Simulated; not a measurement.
# B_P (0) in a 54-atom cell of BP (F-43m)

Aim: the structure, spin and electronic states of B_P in BP (F-43m) with charge 0. The model is a cell of 54 host atoms with 1 P taken out and 1 B put in.

Main program and level: unnamed code; plane-wave PAW DFT, r2SCAN and PBEsol; relaxation and single points of a defect supercell.

**1. The starting structure**

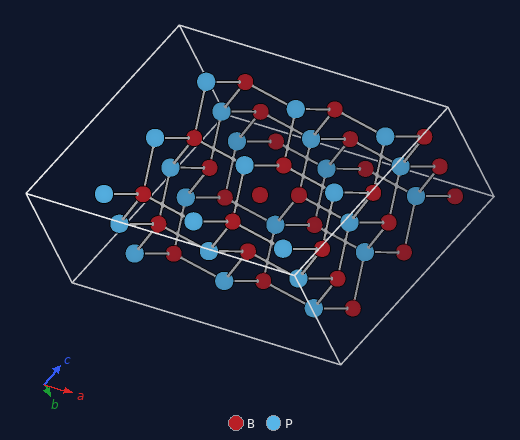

The cell as given, from a free direction (boron red, phosphorus blue).

The cell holds 54 atoms: 28 B and 26 P. Its edges and angles: a = 9.623 Å, b = 9.623 Å, c = 9.623 Å, α = 60.0°, β = 60.0°, γ = 60.0°. It derives from BP (space group F-43m). Nearest the centre at fractional (0.250, 0.583, 0.583): B10 at 0.00 Å, B35 at 1.96 Å, B29 at 1.96 Å, B17 at 1.96 Å, B33 at 1.96 Å, P16 at 3.21 Å, P6 at 3.21 Å, P22 at 3.21 Å.

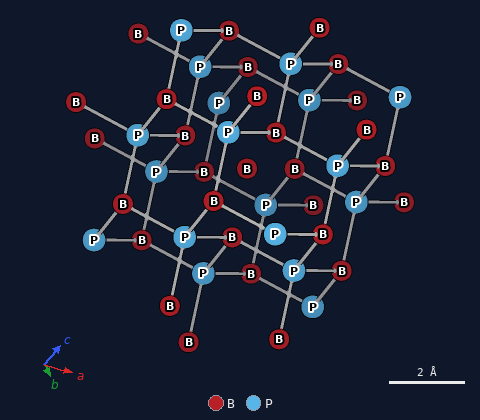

The atoms within 5 Å of the centre.

Structure file:

```xyz
54
Lattice="0.0000 6.8048 6.8048 6.8048 0.0000 6.8048 6.8048 6.8048 0.0000" Properties=species:S:1:pos:R:3 pbc="T T T"
B     0.0000    0.0000    0.0000
P     3.4024    3.4024    3.4024
B     2.2683    2.2683    0.0000
P     5.6707    5.6707    3.4024
B     4.5365    4.5365    0.0000
P     7.9389    7.9389    3.4024
B     2.2683    0.0000    2.2683
P     5.6707    3.4024    5.6707
B     4.5365    2.2683    2.2683
B     7.9389    5.6707    5.6707
B     6.8048    4.5365    2.2683
P    10.2072    7.9389    5.6707
B     4.5365    0.0000    4.5365
P     7.9389    3.4024    7.9389
B     6.8048    2.2683    4.5365
P    10.2072    5.6707    7.9389
B     9.0731    4.5365    4.5365
P    12.4755    7.9389    7.9389
B     0.0000    2.2683    2.2683
P     3.4024    5.6707    5.6707
B     2.2683    4.5365    2.2683
P     5.6707    7.9389    5.6707
B     4.5365    6.8048    2.2683
P     7.9389   10.2072    5.6707
B     2.2683    2.2683    4.5365
P     5.6707    5.6707    7.9389
B     4.5365    4.5365    4.5365
P     7.9389    7.9389    7.9389
B     6.8048    6.8048    4.5365
P    10.2072   10.2072    7.9389
B     4.5365    2.2683    6.8048
P     7.9389    5.6707   10.2072
B     6.8048    4.5365    6.8048
P    10.2072    7.9389   10.2072
B     9.0731    6.8048    6.8048
P    12.4755   10.2072   10.2072
B     0.0000    4.5365    4.5365
P     3.4024    7.9389    7.9389
B     2.2683    6.8048    4.5365
P     5.6707   10.2072    7.9389
B     4.5365    9.0731    4.5365
P     7.9389   12.4755    7.9389
B     2.2683    4.5365    6.8048
P     5.6707    7.9389   10.2072
B     4.5365    6.8048    6.8048
P     7.9389   10.2072   10.2072
B     6.8048    9.0731    6.8048
P    10.2072   12.4755   10.2072
B     4.5365    4.5365    9.0731
P     7.9389    7.9389   12.4755
B     6.8048    6.8048    9.0731
P    10.2072   10.2072   12.4755
B     9.0731    9.0731    9.0731
P    12.4755   12.4755   12.4755
```

The host's dielectric constants go in as inputs: 9.31 for the electrons alone, 9.42 with the ions, computed on the host (DFPT, PBEsol, on the r2SCAN cell), and a cell off the functional's own equilibrium shifts the ionic part.

The cell's shortest repeat is 9.6 Å.

**2. Relaxing the atoms, r2SCAN**

Each atom starts 0.05 Å or so off its site in a random direction: a symmetric start keeps its symmetry, and would miss off-centre moves and Jahn–Teller distortions. Forces are taken on a 2×2×2 shifted mesh.

q0.relax/input.yaml reads:

```yaml
crystal:
  lattice:
    - [0.0, 2.26826757, 2.26826757]
    - [2.26826757, 0.0, 2.26826757]
    - [2.26826757, 2.26826757, 0.0]
  atoms:
    - { symbol: B, position: [0.0, 0.0, 0.0] }
    - { symbol: P, position: [0.75, 0.75, 0.75] }
  supercell: [3, 3, 3]
  defects: [{ substitution: { at: 9, symbol: B } }]
basis:
  ecutwfc: 500
  xc_grid: 2
hamiltonian:
  xc: r2scan
kpoints:
  mp_grid: { grid: [2, 2, 2], shift: [0.5, 0.5, 0.5] }
scf:
  occupations: { method: fixed }
  max_iter: 60
output:
  forces: true
  charged_corrections: { epsilon: 9.31, static_epsilon: 9.42 }
relax:
  f_tol: 0.02
  max_steps: 80
  random_displacement: { amplitude: 0.05, seed: 2601 }
checkpoint:
  write: "../q0.relax.run"
  compress: false
  write_wavefunctions: true
  write_every: 100000
```

On the command line:

```console
$ dft run input.yaml --threads 4 --pin off --max-ram 7536MiB --backend cpu --events-out ev --progress --plain --runs-dir out
```

Numbers of over 12 decimals in the logs are rounded to 6 here.

What it wrote:

```text
[... repeated set-up lines and file paths are left out, and long positions are rounded to six places ...]
Engine: dft, aarch64-unknown-linux-gnu
Pseudopotentials: kind: paw
Pseudopotential: B, paw, valence charge 3, recommended cutoff 500 eV (meta_gga), B.paw
Pseudopotential: P, paw, valence charge 5, recommended cutoff 500 eV (meta_gga), P.paw
Functional definition: r2SCAN
  parameter k0 = 0.174
  parameter k1 = 0.065
  parameter a1 = 4.9479
  exchange = r2scan_x(k0 = k0, k1 = k1, a1 = a1)
  correlation = r2scan_c
Crystal: 54 atoms, lattice volume = 630.197 Å³
Basis set: ecut = 500 eV, 16049 PW (Γ), exchange–correlation on 144×144×144 points (8 copies of the dense FFT grid, shifted against one another)
Bands: 161, of which v1, the nominal top of the filled ones, is band 107 counted from 1 (106 counted from 0)
Symmetry: 1 space group operations
k-points: 4 of 8 (time reversal used)
Non-local potential: B, projectors of the file, l = 0: 2, l = 1: 2, l = 2: 1
Non-local potential: P, projectors of the file, l = 0: 2, l = 1: 2, l = 2: 2
PAW form: soft (Blöchl's): semilocal exchange-correlation on the pseudo side does not see the compensation charge
PAW frozen core: B, regenerated for the run's functional (the file was generated under x = pbe(κ = 0.804, μ = 0.219515), c = pbe(β = 0.066725))
PAW frozen core: P, regenerated for the run's functional (the file was generated under x = pbe(κ = 0.804, μ = 0.219515), c = pbe(β = 0.066725))
PAW one-centre angular grid: B, 302 points (default); XC on 160 Gauss nodes
PAW one-centre angular grid: P, 302 points (default); XC on 160 Gauss nodes
Initial density: superposition of atomic densities (neutral atoms: chi_scale 0, normalization atom), corrected by the library's trained network
Initial wavefunctions: pseudopotential atomic-orbital guess
Functional: x = r2scan, c = r2scan; τ floored in thin density (d = 2e-4 eV/Å³)
SCF iter   1: F=—  HF=-24141.610246 eV  |F-HF|=—  |Δ(HF+E_count)|=         —  Δρ=6.96e-3  dr2=6.13e-1  dr2_τ=3.45e0  ethr=1.77e-3  ⟨swp⟩=6.0  Hψ=2295  notcnv=0  defer=207
preconditioner: auto → Resta (q_TF=auto, 2.279 Å⁻¹)  ε∞=4.6  [insulator: Δε(μ)=0.114 eV  Ē_g=11.393 eV  n_scr=136 (ndim 8)  ℏωp=21.6 eV  f_vac=0.000  ε∞_Penn≈4.6]
SCF iter   2: F=—  HF=-24142.437112 eV  |F-HF|=—  |Δ(HF+E_count)|=   8.27e-1  Δρ=3.63e-3  dr2=6.03e-2  dr2_τ=3.91e-3  ethr=2.87e-4  ⟨swp⟩=3.0  Hψ=1003  notcnv=0  defer=208
SCF iter   3: F=—  HF=-24142.432468 eV  |F-HF|=—  |Δ(HF+E_count)|=   4.64e-3  Δρ=1.84e-3  dr2=1.37e-2  dr2_τ=3.18e-4  ethr=2.82e-5  ⟨swp⟩=2.8  Hψ=819  notcnv=0  defer=208
SCF iter   4: F=—  HF=-24142.431866 eV  |F-HF|=—  |Δ(HF+E_count)|=   6.02e-4  Δρ=1.94e-4  dr2=3.89e-4  dr2_τ=5.80e-5  ethr=6.42e-6  ⟨swp⟩=2.8  Hψ=869  notcnv=0  defer=208
SCF iter   5: F=—  HF=-24142.431643 eV  |F-HF|=—  |Δ(HF+E_count)|=   2.23e-4  Δρ=8.56e-5  dr2=8.50e-5  dr2_τ=5.47e-6  ethr=1.82e-7  ⟨swp⟩=2.5  Hψ=883  notcnv=0  defer=208
SCF iter   6: F=-24142.431635 eV  HF=-24142.431639 eV  |F-HF|=4.11e-6  |Δ(HF+E_count)|=   3.62e-6  Δρ=3.12e-5  dr2=9.80e-6  dr2_τ=6.24e-7  ethr=4.67e-9  ⟨swp⟩=4.0  Hψ=2147  notcnv=0
SCF 1 converged in 6 iterations: F = -24142.431635 eV  dr2 = 9.80e-6
  greatest PAW one-centre occupation: 0.776 electrons in one spin orbital (limit 2), on the P atom at site 13 (counted from 0), in its partial waves of l = 0
relax step   1: F+E_penalty+E_count = -24142.43163516 eV  Δ(F+E_penalty+E_count) = +0.000e0 eV  max|allowed force component| = 1.972e0 eV/Å  Δτ_max = 0.0000 Å  (6 SCF iters, dr2 threshold 1.00e-5 eV, accepted)
[... the SCF cycles and remarks between the steps are left out from here to the last step ...]
relax step   2: F+E_penalty+E_count = -24143.95898294 eV  Δ(F+E_penalty+E_count) = -1.527e0 eV  max|allowed force component| = 1.133e0 eV/Å  Δτ_max = 0.1109 Å  (6 SCF iters, dr2 threshold 1.00e-4 eV, accepted)
relax step   3: F+E_penalty+E_count = -24144.24418397 eV  Δ(F+E_penalty+E_count) = -2.852e-1 eV  max|allowed force component| = 8.618e-1 eV/Å  Δτ_max = 0.2000 Å  (6 SCF iters, dr2 threshold 8.02e-5 eV, accepted)
relax step   4: F+E_penalty+E_count = -24144.36576633 eV  Δ(F+E_penalty+E_count) = -1.216e-1 eV  max|allowed force component| = 1.175e-1 eV/Å  Δτ_max = 0.1285 Å  (5 SCF iters, dr2 threshold 1.00e-4 eV, accepted)
relax step   5: F+E_penalty+E_count = -24144.37101437 eV  Δ(F+E_penalty+E_count) = -5.248e-3 eV  max|allowed force component| = 6.315e-2 eV/Å  Δτ_max = 0.0195 Å  (5 SCF iters, dr2 threshold 8.62e-7 eV, accepted)
relax step   6: F+E_penalty+E_count = -24144.35087023 eV  Δ(F+E_penalty+E_count) = +2.014e-2 eV  max|allowed force component| = 4.922e-1 eV/Å  Δτ_max = 0.0640 Å  (7 SCF iters, rejected (line search))
relax step   7: F+E_penalty+E_count = -24144.37424713 eV  Δ(F+E_penalty+E_count) = -3.233e-3 eV  max|allowed force component| = 3.623e-2 eV/Å  Δτ_max = 0.0222 Å  (6 SCF iters, accepted)
relax step   8: F+E_penalty+E_count = -24144.37471538 eV  Δ(F+E_penalty+E_count) = -4.682e-4 eV  max|allowed force component| = 4.539e-2 eV/Å  Δτ_max = 0.0127 Å  (6 SCF iters, accepted)
relax step   9: F+E_penalty+E_count = -24144.37489134 eV  Δ(F+E_penalty+E_count) = -1.760e-4 eV  max|allowed force component| = 5.837e-3 eV/Å  Δτ_max = 0.0036 Å  (4 SCF iters, dr2 threshold 6.78e-7 eV, accepted)
iter 1 solved again at ethr=8.08e-11 eV; its pass at ethr=3.10e-3 eV (dr2=1.73e-7 eV) is discarded
SCF iter   1: F=—  HF=-24144.374891 eV  |F-HF|=—  |Δ(HF+E_count)|=         —  Δρ=4.24e-6  dr2=1.73e-7  dr2_τ=8.05e-9  ethr=8.08e-11  ⟨swp⟩=1.0  Hψ=1520  notcnv=0  defer=208
SCF iter   2: F=-24144.374891 eV  HF=-24144.374891 eV  |F-HF|=8.83e-9  |Δ(HF+E_count)|=   1.14e-9  Δρ=2.45e-6  dr2=2.65e-8  dr2_τ=8.51e-10  ethr=4.67e-11  ⟨swp⟩=3.0  Hψ=1980  notcnv=0
SCF 10 converged in 2 iterations: F = -24144.374891 eV  dr2 = 2.65e-8
relax step  10: F+E_penalty+E_count = -24144.37489142 eV  Δ(F+E_penalty+E_count) = -8.548e-8 eV  max|allowed force component| = 5.921e-3 eV/Å  Δτ_max = 0.0000 Å  (2 SCF iters, accepted)
NSCF: frozen V_eff on 4 k-points
the band table was solved once a step of the walk had ended and its energy, with any forces and stress, was formed, with the checks that follow a solve (3791 applications of the Hamiltonian). They found nothing against the state; [...]
iter 1 solved again at ethr=1.24e-11 eV; its pass at ethr=3.10e-3 eV (dr2=2.65e-8 eV) is discarded
SCF iter   1: F=—  HF=-24144.374891 eV  |F-HF|=—  |Δ(HF+E_count)|=         —  Δρ=2.45e-6  dr2=2.65e-8  dr2_τ=8.52e-10  ethr=1.24e-11  ⟨swp⟩=1.0  Hψ=1800  notcnv=0
SCF iter   2: F=-24144.374891 eV  HF=-24144.374891 eV  |F-HF|=3.58e-9  |Δ(HF+E_count)|=   6.89e-9  Δρ=1.51e-6  dr2=1.05e-8  dr2_τ=9.20e-11  ethr=1.24e-11  ⟨swp⟩=3.0  Hψ=1258  notcnv=0
SCF 11 converged in 2 iterations: F = -24144.374891 eV  dr2 = 1.05e-8
NSCF: frozen V_eff on 4 k-points
the band table was solved once a step of the walk had ended and its energy, with any forces and stress, was formed, with the checks that follow a solve (2380 applications of the Hamiltonian). They found nothing against the state; [...]
SCF converged after 2 iterations
Free energy (F): -24144.374891 eV
Harris-Foulkes:  -24144.374891 eV  (|F-HF|=3.58e-9)
Internal energy: -24144.374891 eV  (E = F + TS)
E sigma→0 (E₀):  -24144.374891 eV
Fermi energy:    9.040178 eV
--- Per-component energies (eV) ---
  E_band       = 483.052808
  E_kinetic    = 3233.247588
  E_local      = -1798.240056  (includes V_loc(G=0)·N_el)
  E_nonlocal   = 1171.686933
  E_hartree    = 454.278049
  E_xc         = -2423.476445
  E_vxc        = -2882.915056  (∫ρ·V_xc dr)
  E_paw        = -17210.968819  (= ΣΔE_a)
  E_vpaw       = -281.143580  (= ΣTr[D̂ρ^β])
  E_aug_tail   = -0.000028  (compensation charges beyond the density's cutoff)
  E_vtau       = 131.860953  (kinetic-family band-sum trace: ∫τ·v_τ [+ j·A + Jᵃ·Aᵃ] dr)
  E_ewald      = -7568.023839
  E_core_change = -2.878274  (= ΣΔE_core)
  E_smearing   = -0.000000  (= −TS)
  E_closure    = 0.000000  (closes the sum)
  Σ components = -24144.374891   (vs F -24144.374891, Δ=0.00e0)
--- Forces (eV/Å), atoms counted from 1 ---
  atom   1  B      0.00018635     0.00108071    -0.00059913
  atom   2  P     -0.00003905    -0.00281172     0.00122862
  [... 7 atoms left out ...]
  atom  10  B     -0.00274067    -0.00136899    -0.00230424
  [... 1 atom left out ...]
  atom  12  P      0.00138516    -0.00001461     0.00306625
  [... 3 atoms left out ...]
  atom  16  P      0.00215590    -0.00296929     0.00322275
  atom  17  B     -0.00316813     0.00332440    -0.00585712
  [... 10 atoms left out ...]
  atom  28  P     -0.00049181    -0.00036088     0.00301007
  atom  29  B     -0.00041689    -0.00109573    -0.00523981
  [... 3 atoms left out ...]
  atom  33  B     -0.00506950    -0.00195441     0.00035883
  [... 1 atom left out ...]
  atom  35  B      0.00259304     0.00591658    -0.00165123
  [... 12 atoms left out ...]
  atom  48  P     -0.00176249    -0.00219164     0.00352034
  [... 3 atoms left out ...]
  atom  52  P     -0.00067727     0.00018477     0.00299210
  [... 2 atoms left out ...]
  max |Σ_I F_I| component: 1.83e-3 eV/Å
--- Band table (eV) ---
  k-point 0: bands = ["-7.0406", "-6.0176", "-5.3936", "-5.3853", [... 153 left out ...] "15.1638", "15.1713", "15.5784", "15.5863"]
  k-point 1: bands = ["-6.7096", "-6.3409", "-6.0111", "-5.6975", [... 153 left out ...] "15.4119", "15.4198", "15.6076", "15.6698"]
  [... further k-points left out ...]
--- Relaxed structure (10 steps of the walk, 9 accepted, 0 SCFs on fresh bases) ---
  F+E_penalty+E_count = -24144.37489142 eV   max|allowed force component| = 5.921e-3 eV/Å
  atoms:
    - { symbol: B, position: [-0.000238, -0.000578, -0.000247] }
    - { symbol: P, position: [0.250269, 0.249508, 0.249592] }
    [... 7 atoms left out ...]
    - { symbol: B, position: [0.245975, 0.578597, 0.602761] }
    [... 1 atom left out ...]
    - { symbol: P, position: [0.250584, 0.583204, 0.913669] }
    [... 3 atoms left out ...]
    - { symbol: P, position: [0.250658, 0.912935, 0.584147] }
    - { symbol: B, position: [0.016030, 0.661142, 0.658144] }
    [... 10 atoms left out ...]
    - { symbol: P, position: [0.580304, 0.583282, 0.584150] }
    - { symbol: B, position: [0.328458, 0.348709, 0.658169] }
    [... 3 atoms left out ...]
    - { symbol: B, position: [0.331853, 0.664533, 0.335604] }
    [... 1 atom left out ...]
    - { symbol: B, position: [0.328093, 0.660766, 0.659383] }
    [... 12 atoms left out ...]
    - { symbol: P, position: [0.920531, 0.582675, 0.913297] }
    [... 3 atoms left out ...]
    - { symbol: P, position: [0.919812, 0.913124, 0.583402] }
    [... 2 atoms left out ...]
```

Elapsed: 3.9 min, on 4 threads of Arm Neoverse V1, shared host; peak memory 3 GiB.

The steps of the relaxation:

| step | energy less that of the first step (eV) | largest force component (eV/Å) |
| --- | --- | --- |
| 1 | 0.0000 | 1.9723 |
| 2 | -1.5273 | 1.1330 |
| 3 | -1.8125 | 0.8618 |
| 4 | -1.9341 | 0.1175 |
| 5 | -1.9394 | 0.0631 |
| 6 | -1.9192 | 0.4922 |
| 7 | -1.9426 | 0.0362 |
| 8 | -1.9431 | 0.0454 |
| 9 | -1.9433 | 0.0058 |
| 10 | -1.9433 | 0.0059 |

Relaxation step 6 was tried and not accepted.

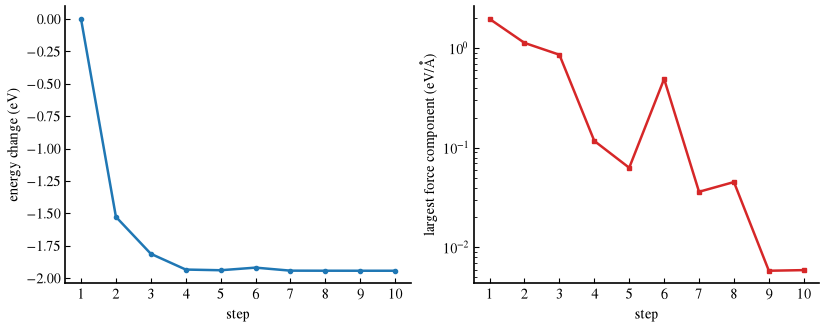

Energy and largest force along the relaxation.

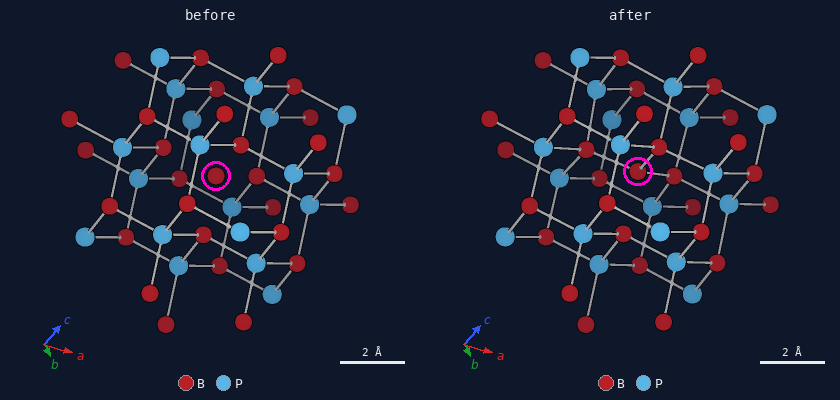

Before and after: the atoms that start within 5 Å of the centre. B10, which moves most, is ringed if it is among them.

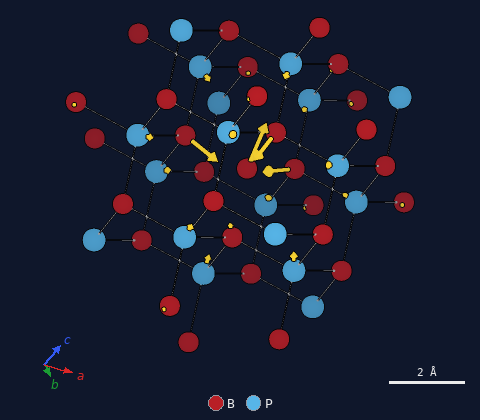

Displacements in the relaxation from the typed sites near the centre, exaggerated, the mean shift taken out; the longest in the cell stands for 0.16 Å.

The atoms that moved most (Å, from the sites as typed, ahead of the random displacement, the mean shift of all atoms taken out):

```csv
atom,dx,dy,dz,length
B10,0.106,0.106,-0.057,0.160
B35,-0.084,-0.084,-0.073,0.139
B29,0.053,-0.090,0.074,0.128
B17,-0.090,0.052,0.074,0.128
P26,0.025,0.015,-0.024,0.038
P14,0.015,0.025,-0.024,0.038
P48,-0.021,0.005,0.025,0.033
P6,0.004,-0.021,0.025,0.033
```

The largest force component ends at 0.0059 eV/Å, within the tolerance of 0.02 eV/Å. The energy fell by 1.94 eV, counted from the randomly displaced start.

Neighbours of B10 at the end:

```
atom  distance (Å)
 B35         1.742
 B29         1.816
 B17         1.816
 B33         2.100
 P12         3.037
 P48         3.062
  P6         3.062
 P28         3.154
 P16         3.154
 P52         3.183
 P22         3.183
```

Among the atoms that came to bonding distance: B35–B10 1.74 Å (from 1.96).

[end of part 1 of 2]

[Logs are printed without paths, hosts, clocks, repeated set-up lines and the standing remarks that a program may print on its own settings, such as how far it seeks lower states.]

[Hosts, paths, dates, database ids (printed as entryN), source tags and the programs' standing remarks are cut or masked in the printed files.]

[A defect's name tells the site on which it was built; relaxed atoms can leave that site.]

[For some hosts the program warned that the k-mesh of the response run may be too coarse for force constants and the static dielectric constant; such warnings are not shown here.]
